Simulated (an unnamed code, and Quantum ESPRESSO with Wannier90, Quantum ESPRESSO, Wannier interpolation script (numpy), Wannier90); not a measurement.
**MnSi in the unnamed code and in Quantum ESPRESSO with Wannier90**

Aim: run one cell of MnSi through two programs and see how far the Hall conductivities agree.

Calculated with the unnamed code, and Quantum ESPRESSO with Wannier90; PBE, plane waves, spinors with spin–orbit coupling; Wannier interpolation.

The database entry behind the starting cell differs from later determinations by our own check (0.1 to 0.3 % short, probably kX units), so it need not match the best structure at ambient conditions.

### Step 1. Set-up

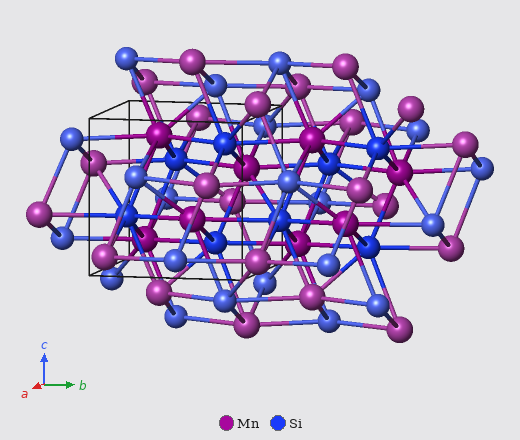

The starting structure, seen slightly off an axis (manganese purple, silicon blue). 1×2×1 cells are drawn. Some periodic images of atoms are drawn too.

The cell is taken from the Crystallography Open Database. 

### Step 2. The state with spin–orbit coupling, the unnamed code

Anomalous and spin Hall currents need spin–orbit coupling here, so the states are spinors from the start. The run fixes the density and the energy scale for the windows of the Wannier step. With the coupling on, the direction of the moments lowers the symmetry and decides which components may be finite. A path through the zone is solved too, as a test for the model.

Starting order: parallel moments, majority spin along (0.00, 0.00, 1.00).

input.yaml

```yaml
crystal:
  lattice:
    - [4.548, 0.0, 0.0]
    - [0.0, 4.548, 0.0]
    - [0.0, 0.0, 4.548]
  atoms:
    - { symbol: Mn, position: [0.138, 0.138, 0.138], spin: 3.5, spin_axis: [0.0, 0.0, 1.0] }
    - { symbol: Mn, position: [0.362, 0.862, 0.638], spin: 3.5, spin_axis: [0.0, 0.0, 1.0] }
    - { symbol: Mn, position: [0.638, 0.362, 0.862], spin: 3.5, spin_axis: [0.0, 0.0, 1.0] }
    - { symbol: Mn, position: [0.862, 0.638, 0.362], spin: 3.5, spin_axis: [0.0, 0.0, 1.0] }
    - { symbol: Si, position: [0.846, 0.846, 0.846] }
    - { symbol: Si, position: [0.654, 0.154, 0.346] }
    - { symbol: Si, position: [0.346, 0.654, 0.154] }
    - { symbol: Si, position: [0.154, 0.346, 0.654] }
kpoints:
  mp_grid: { grid: [4, 4, 4] }
  band_path:
    path:
      - [0.0, 0.0, 0.0]
      - [0.0, 0.5, 0.0]
      - [0.5, 0.5, 0.0]
      - [0.0, 0.0, 0.0]
      - [0.5, 0.5, 0.5]
      - [0.0, 0.5, 0.0]
    npoints: 15
scf:
  occupations: { method: fermi_dirac, width: 0.05 }
  n_extra_bands: 62
  max_iter: 120
  lower_state_search: "off"
hamiltonian:
  xc: pbe
  pseudopotentials: { kind: nc_fr }
magnetization:
  noncollinear: true
  spin_orbit: true
basis:
  ecutwfc: 910.0
output:
  write_bands: true
  eigenvalues: true
checkpoint:
  write: ck
```

Command:

```sh
dft run input.yaml --threads 8 --pin off --max-ram 24576MiB --backend cpu --events-out ev --progress --plain --runs-dir out
```

Numbers of over 12 decimals in the logs are rounded to 6 here.

Output:

```text
Warning: basis.ecutwfc = 910 eV is below the records' recommended 1306.14654 eV, and the density's cutoff is lower with it unless basis.ecutrho_ratio is high enough to keep the records' density cutoff: compare with a run at a higher cutoff
scf.n_extra_bands = 62 over 76 filled bands (N_el = 76.0): the run solves 138 bands
Engine: dft, aarch64-unknown-linux-gnu
Pseudopotentials: kind: nc_fr
[...]
k-point 0: bands = [... 72 lower, 15.3229, 15.3550, 15.3573, 16.4062, 16.4164, 16.4268, 16.4670, 16.4784, ... 58 higher]
  k-point 1: bands = [... 72 lower, 15.2359, 15.3736, 15.6792, 15.9317, 16.0555, 16.2531, 16.3411, 16.6690, ... 58 higher]
  k-point 2: bands = [... 72 lower, 15.3832, 15.4191, 15.5516, 15.5844, 15.9404, 15.9591, 16.4080, 16.4328, ... 58 higher]
  k-point 35: bands = [... 72 lower, 15.4335, 15.4335, 15.6524, 15.6524, 15.7306, 15.7306, 16.2027, 16.2027, ... 58 higher]
[key lines of the parts left out:]
SCF converged after 21 iterations
Magnetization: |M| = 4.1522 μB,  M = (+0.0000, -0.0000, +4.1522) μB
Free energy (F): -12315.415080 eV
Fermi energy:    15.845607 eV
```

The job ended after 4 min (8 threads of Arm Neoverse V1, shared host; peak memory 5.3 GiB; 32 min of CPU time).

Numbers from this step:

```
Fermi energy  : 15.85 eV
magnetization : 4.152 μB
```

The largest moment ends at 1.0 μB, far under the largest typed one.

The cutoff lies under the one recommended for these potentials, to save time; total energies need not be converged at it.

### Step 3. The Wannier set

Hall sums need up to millions of k-points, far too many to solve directly. Wannier functions carry the Hamiltonian from a coarse mesh to any point. States in the frozen window are kept exactly on the mesh, and the wide outer window gives the s and p orbitals states to project on.

Trial orbitals: Mn 4s, Mn 4p, Mn 3d, Si 3s and Si 3p (104 spinor functions). The windows are counted from the Fermi energy of the run before: outer to 48.0 eV above it, frozen to 2.0 eV.

input.yaml, the sections that differ from step 2:

```yaml
kpoints:
  mp_grid: { grid: [4, 4, 4] }
checkpoint:
  read: ck
  post_process_only: true
output:
  wannier:
    kmesh: [3, 3, 3]
    projections:
      - { species: Mn, l: s, shell: 4 }
      - { species: Mn, l: p, shell: 4 }
      - { species: Mn, l: d, shell: 3 }
      - { species: Si, l: s, shell: 3 }
      - { species: Si, l: p, shell: 3 }
    seedname: w
    disentanglement:
      window: [2.79, 63.85]
      frozen_window: [2.79, 17.85]
      conv_tol: 1.0e-07
      mix: 1.0
    minimise: true
    stability_check: false
    conv_tol: 1.0e-05
    max_iter: 1500
    write_tb: true
    ahc: { kmesh: [12, 12, 12], sigma_tolerance_s_per_cm: 25.0 }
# crystal, scf, hamiltonian, magnetization, basis: as in step 2
```

Output:

```text
[...]
Mn: the file doesn't list 4p, so it is added from the neutral free atom
[...]
Crystal: 8 atoms, lattice volume = 94.072 Å³
Basis set: ecut = 910 eV, 5887 PW (Γ)
Bands: 138, of which v1, the nominal top of the filled ones, is band 76 counted from 1 (75 counted from 0)
Symmetry: 2 space group operations + 2 with time reversal
[...]
k-points: 36 of 64 (time reversal used)
[...]
WARN: <dir> 464 periodic images of 464 elements of H(R) lie 4.88e-4 to 1.95e-3 Å beyond their element's nearest image, near the 9.77e-4 Å window within which an element is shared among its images; whether they share it moves the interpolated H(k) by 2.4e-2 eV (Frobenius norm, root mean square over the Brillouin zone); at the model's own mesh points H(k) does not change
[key lines of the parts left out:]
Magnetization: |M| = 4.1522 μB,  M = (+0.0000, +0.0000, +4.1522) μB
Free energy (F): -12315.415080 eV
Fermi energy:    15.845607 eV
```

It took 14 min on 8 threads; peak memory 10 GiB.

This step gave:

| Quantity | Value |
| --- | --- |
| gauge-invariant spread | 61.59 Å² |
| total spread | 65.24 Å² |
| line searches of the spread | 836 |
| subspace iterations | 909 |

### Step 4. Interpolation on dense meshes

The Berry curvature peaks sharply where spin–orbit coupling splits states near the Fermi energy, so the sum is repeated on finer meshes, and a temperature smooths the occupation step.

A script picks the subspace from the projections, lowers the spread by a short descent, and takes spin and orbital operators from the orthonormalised projections. Pairs of states closer than 0.02 eV are damped in the spin and orbital sums (the key broadening serves the optics alone). Meshes are rounded to multiples of the Wannier mesh, and the results are averaged over the point group, which imposes its zeros and equalities. The tops of the windows are set anew from the energies on the Wannier mesh. The key l_leaves_out drops the listed p shells from the orbital operator. Vectors are given as (σ_yz, σ_zx, σ_xy). The axis is that of the majority spin, which the programs print as a positive magnetization (up less down electrons); the magnetic moment of electrons points against their spin, so papers that count along it give the other sign.

berry.in

```
seed = w
model = projections
fermi_energy = 15.84561
temperature = 300
threads = 8
electrons = 44
moments = 0.001 0.002 1.039  -0.001 -0.002 1.039  -0.001 0.002 1.039  0.001 -0.002 1.039  -0.000 0.000 -0.013  0.000 -0.000 -0.013  0.000 0.000 -0.013  -0.000 -0.000 -0.013
meshes = 15 15 15  30 30 30  45 45 45
reduce_mesh = true
outer_window = 2.79 63.75
frozen_window = 2.79 17.85
subspace_iterations = 15
spread_steps = 150
start = atomic
l_leaves_out = 5 6 7 8  # p shells of the metals
broadening = 0.1
plane = -0.5 -0.0 -0.5  1 0 0  0 0 1
plane_points = 61
node_window = 0.2
node_mesh = 10
tight_binding_limit = true
bands_file = bands.tsv
path = 0 0 0  0 0.5 0  0.5 0.5 0  0 0 0  0.5 0.5 0.5  0 0.5 0
check_window = 1.5
```

Command:

```sh
python berry.py berry.in
```

Output:

```text
Wannier interpolation of Berry-phase quantities

 bands 290, functions 104, k-points 27 (3 3 3), neighbours 6
 states in the outer window: 251 to 257; frozen: 54 to 55
 subspace: Omega_I = 66.8697 A^2 after 15 iterations; least singular value of the projections 1.12e-01; spread descent 150 steps; share on the trial orbitals 0.9807
 total spread 85.2585 A^2
   n      centre (A)                     spread (A^2)
   1    0.1721    0.4765    0.5977     0.7986
   2    0.1315    0.5629    0.5529     0.8183
   3    2.1019    4.0715    2.8717     0.7986
   4    2.1425    3.9851    2.8269     0.8183
   5    2.4461    1.7975    3.9503     0.7986
   6    2.4055    1.7111    3.9951     0.8183
[...]
sums are averaged over 4 operations of the point group (2 with time reversal)
 Fermi level of the model for 44 electrons at 300 K: 15.8102 eV (-35 meV from the typed one)

 bands on the path within 1.5 eV of the Fermi level: miss against the run's own, r.m.s. 18.1 meV, largest 102 meV (2903 levels)
 model ready after 141 s

 anomalous Hall conductivity at the Fermi level (S/cm)
   mesh            T = 0: yz          zx          xy    |  T: yz          zx          xy       seconds   points summed
   15   15   15          0.0         0.0      -315.8  |         0.0         0.0      -241.0      19.8      3375
   30   30   30          0.0         0.0       -84.9  |         0.0         0.0      -195.0      55.2      9720
   45   45   45          0.0         0.0      -168.8  |         0.0         0.0      -179.1     145.7     25920
 mesh 15 15 15: spin Hall z:xy x:yz y:zx     -98.2       9.0      -0.2; orbital    1843.0    1895.9    1887.3; Nernst   0.000   0.000  -1.072
 mesh 30 30 30: spin Hall z:xy x:yz y:zx     -86.0       7.9      -0.3; orbital    1863.8    1884.3    1881.7; Nernst   0.000   0.000   0.197
 mesh 45 45 45: spin Hall z:xy x:yz y:zx     -86.3       7.4      -0.2; orbital    1863.6    1883.1    1885.5; Nernst   0.000   0.000  -0.163
 without the off-diagonal position elements, mesh 30 30 30, at T:         0.0         0.0      -195.4
 largest part removed by the averaging on the shifted mesh 15 15 15 (noise of model and mesh): ahc 60, shc 8, ohc 26

 at the Fermi level, T = 300 K: states below 44.000, density of states 3.843 /eV a cell
 anomalous Nernst conductivity yz zx xy (A/(m K)):     0.000     0.000    -0.163
 plasma energies xx yy zz (eV):    2.277    2.280    2.268
 spin moment of the model (muB):    0.000    0.000    4.028
 orbital moment about the atoms (muB):   0.0000   0.0000   0.1129
 spin Hall conductivity ((hbar/e) S/cm); rows current, columns field
   x         0.0        0.0        0.0
             0.0        0.0        7.4
             0.0       22.0        0.0
   y         0.0        0.0       17.7
             0.0        0.0        0.0
            -0.2        0.0        0.0
   z         0.0      -86.3        0.0
            86.4        0.0        0.0
             0.0        0.0        0.0
 orbital (atom-centred) Hall conductivity ((hbar/e) S/cm); rows current, columns field
   x         0.0        0.0        0.0
             0.0        0.0     1883.1
             0.0    -2008.9        0.0
   y         0.0        0.0    -1969.6
             0.0        0.0        0.0
          1885.5        0.0        0.0
   z         0.0     1863.6        0.0
         -1990.4        0.0        0.0
             0.0        0.0        0.0
 Berry curvature dipole D_ab:   0.0162   0.0000   0.0000   0.0000  -0.0042   0.0000   0.0000   0.0000   0.0093

[...]
curvature map on 61 x 61 points: largest |Omega| x y z (A^2)       69.6        3.2       90.8

 touching points of neighbouring bands within 0.2 eV: 40 found (71 s; the search isn't exhaustive)
    k (fractional)              lower band  E-EF (eV)  Chern number
  -0.3841  -0.3841   0.2173       44      -0.088 line or unresolved
   0.3279   0.0005  -0.2809       45       0.130 line or unresolved
   0.2958   0.2622  -0.2843       45       0.157 line or unresolved
   0.3030  -0.2578  -0.2789       45       0.158 line or unresolved
   0.2648   0.2858  -0.2925       45       0.156 line or unresolved
  -0.4976  -0.4710  -0.2648       45      -0.035 line or unresolved
  -0.4883  -0.4939  -0.4826       41       0.028 line or unresolved
  -0.2924  -0.4775  -0.4921       43      -0.094 line or unresolved
  -0.3768   0.2235  -0.3766       44      -0.075       -1
   0.3691  -0.4953  -0.4821       43       0.036 line or unresolved
  -0.4792  -0.4954   0.4815       43       0.097 line or unresolved
  -0.3017   0.2606  -0.2774       45       0.159 line or unresolved
   0.4697  -0.2627  -0.4958       43      -0.142 line or unresolved
  -0.4929  -0.1936   0.4657       45      -0.129 line or unresolved
  -0.4978  -0.3487  -0.0328       45      -0.053 line or unresolved
  -0.1783  -0.4310   0.2359       45       0.189 line or unresolved
  -0.4947  -0.0318   0.4194       45      -0.155 line or unresolved
  -0.2418  -0.3683   0.2336       45       0.167 line or unresolved
  -0.1500  -0.4993  -0.4467       45      -0.166 line or unresolved
  -0.1012   0.2323   0.2140       44       0.155 line or unresolved
   0.3992   0.3968   0.2062       44      -0.108 line or unresolved
   0.1644  -0.4960  -0.3824       45      -0.060 line or unresolved
   0.2378  -0.3737   0.2320       45       0.168 line or unresolved
  -0.1809   0.4181   0.2432       45       0.181 line or unresolved
  -0.2423   0.3680   0.2349       45       0.165 line or unresolved
   0.4114  -0.1928   0.3995       44      -0.115 line or unresolved
  -0.0884  -0.2360   0.2238       44       0.146 line or unresolved
   0.4995   0.3599   0.0354       45      -0.085 line or unresolved
   0.2118  -0.3919  -0.4026       44      -0.106 line or unresolved
   0.1551   0.4981   0.2986       45       0.094 line or unresolved
  -0.3001  -0.2550  -0.2846       45       0.155 line or unresolved
   0.3823   0.3938  -0.2081       44      -0.091 line or unresolved
   0.1921   0.2693  -0.4962       45       0.155 line or unresolved
  -0.3897  -0.4005  -0.2038       44      -0.101 line or unresolved
   0.4162   0.2086   0.3972       44      -0.103       -1
   0.2426   0.0018  -0.2554       44       0.122 line or unresolved
   0.4233  -0.4229   0.1959       44      -0.134 line or unresolved
  -0.4025   0.4008   0.1991       44      -0.113 line or unresolved
  -0.3818  -0.2286  -0.3771       44      -0.076 line or unresolved
  -0.4059   0.4124  -0.1897       44      -0.121 line or unresolved

 done after 525 s
```

It took 8.8 min on 8 threads; peak memory 1.4 GiB; 41 min of CPU time.

Counting electrons on the dense mesh moves the Fermi energy by -35 meV from the typed one; the mesh and smearing of the self-consistent run and the miss of the model all enter. All sums of the script use the moved value.

The model follows the run's bands within 1.5 eV of the Fermi energy to 18 meV r.m.s. and 102 meV at worst, inside the 50 and 400 meV that were set as limits.

On the meshes from coarse to fine the Hall conductivity along the spin axis at 300 K reads -241, -195 and -179 S/cm. The last step changes it by about 9 %.

On the meshes from coarse to fine the spin Hall component z:xy at 300 K reads -98, -86 and -86 (hbar/e) S/cm. The last step changes it by under 1 %.

T = 300 K, mesh [45, 45, 45]. The anomalous Hall conductivity, xy by shift of the Fermi energy, zero at the neutral filling:

| shift of the Fermi energy (eV) | anomalous Hall conductivity, xy (S/cm) |
| --- | --- |
| -1.4 | -11.1 |
| -1.2 | 287 |
| -1.0 | -93.2 |
| -0.8 | -144 |
| -0.6 | -151 |
| -0.4 | -279 |
| -0.2 | -207 |
| 0.0 | -179 |
| 0.2 | -5.1 |
| 0.4 | 26.4 |
| 0.6 | -25.7 |
| 0.8 | 20 |
| 1.0 | 23.7 |
| 1.2 | -103 |
| 1.4 | -59.9 |

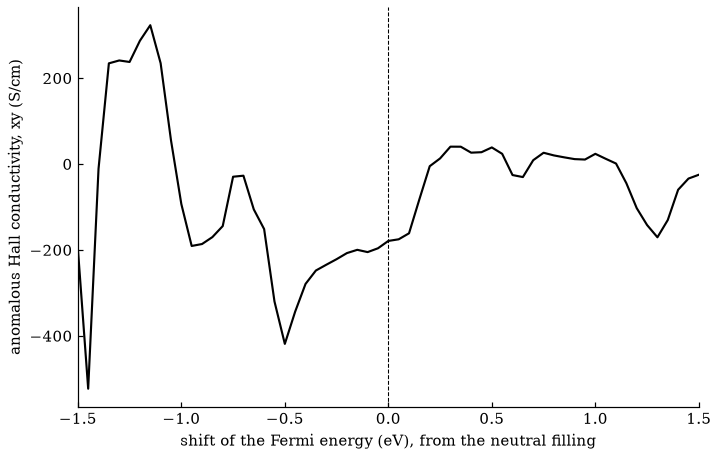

Anomalous Hall conductivity, xy against shift of the Fermi energy.

T = 300 K, mesh [45, 45, 45]. Table of spin Hall conductivity, z:xy by shift of the Fermi energy, zero at the neutral filling:

| shift of the Fermi energy (eV) | spin Hall conductivity, z:xy ((hbar/e) S/cm) |
| --- | --- |
| -1.4 | -291 |
| -1.2 | -143 |
| -1.0 | -38.2 |
| -0.8 | 22.8 |
| -0.6 | -111 |
| -0.4 | -143 |
| -0.2 | -86.2 |
| 0.0 | -86.3 |
| 0.2 | 0.6 |
| 0.4 | 20.7 |
| 0.6 | 9.30 |
| 0.8 | 24.8 |
| 1.0 | 12.4 |
| 1.2 | 22.1 |
| 1.4 | 25.5 |

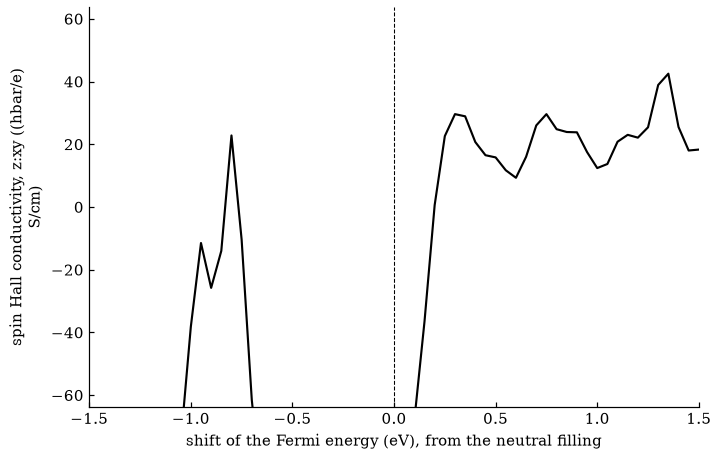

Spin Hall conductivity, z:xy against shift of the Fermi energy.

### Step 5. The state with spin–orbit coupling, Quantum ESPRESSO

The second program starts from the same cell and the same pattern of moments (typed as fractions of the valence charge, somewhat larger).

Starting order: parallel moments, majority spin along (0.00, 0.00, 1.00).

scf.in

```
&control
  calculation = 'scf', prefix = 'w', outdir = './tmp', pseudo_dir = './pseudo'
/
&system
  ibrav = 0, nat = 8, ntyp = 2
  ecutwfc = 72
  occupations = 'smearing', smearing = 'fd', degauss = 0.003675
  nbnd = 139
  noncolin = .true., lspinorb = .true.
  starting_magnetization(1) = 0.350, angle1(1) = 0.0000, angle2(1) = 0.0000
/
&electrons
  conv_thr = 1e-09, mixing_beta = 0.4, mixing_mode = 'plain', electron_maxstep = 100
/
CELL_PARAMETERS angstrom
 4.54800000 0.00000000 0.00000000
 0.00000000 4.54800000 0.00000000
 0.00000000 0.00000000 4.54800000
ATOMIC_SPECIES
 Mn 1.0 Mn.upf
 Si 1.0 Si.upf
ATOMIC_POSITIONS crystal
 Mn 0.13800000 0.13800000 0.13800000
 Mn 0.36200000 0.86200000 0.63800000
 Mn 0.63800000 0.36200000 0.86200000
 Mn 0.86200000 0.63800000 0.36200000
 Si 0.84600000 0.84600000 0.84600000
 Si 0.65400000 0.15400000 0.34600000
 Si 0.34600000 0.65400000 0.15400000
 Si 0.15400000 0.34600000 0.65400000
K_POINTS automatic
 4 4 4 0 0 0
```

Command:

```sh
OMP_NUM_THREADS=1 mpirun -n 8 pw.x -nk 8 -in scf.in > scf.out
```

Output:

```text
[excerpt: banner, timings and solver notes left out]
Program PWSCF v.7.5 starts
     bravais-lattice index     =            0
     lattice parameter (alat)  =       8.5945  a.u.
     unit-cell volume          =     634.8308 (a.u.)^3
     number of atoms/cell      =            8
     number of atomic types    =            2
     number of electrons       =        76.00
     number of Kohn-Sham states=          139
[...]
Called by *egterg:
     Called by h_psi:
     General routines
     Parallel routines
=------------------------------------------------------------------------------=
   JOB DONE.
=------------------------------------------------------------------------------=
=------------------------------------------------------------------------------=
   JOB DONE.
=------------------------------------------------------------------------------=
[key lines of the parts left out:]
total magnetization       =     0.00     0.00     4.18 Bohr mag/cell
!    total energy              =    -905.27145097 Ry
the Fermi energy is    15.8441 ev
convergence has been achieved in  22 iterations
```

Numbers from this step:

```
Fermi energy           : 15.84 eV
magnetization          : 0, 0, 4.18 μB
absolute magnetization : 4.98 μB
```

The largest moment ends at 1.1 μB, far under the largest typed one.

[end of part 1 of 2]

[Logs and program files are shortened in this print: banners, set-up blocks, solver, clock and traceback lines can be left out without a mark of their own.]

[Logs are printed without paths, hosts, clocks, repeated set-up lines and the standing remarks that a program may print on its own settings, such as how far it seeks lower states.]

[Hosts, paths, dates, database ids (printed as entryN), source tags and the programs' standing remarks are cut or masked in the printed files.]

[Where a cell is said to come from a database of computed structures, the database is the Materials Project.]

[Lattice constants of own cells that a recipe calls measured were typed without a cited source.]
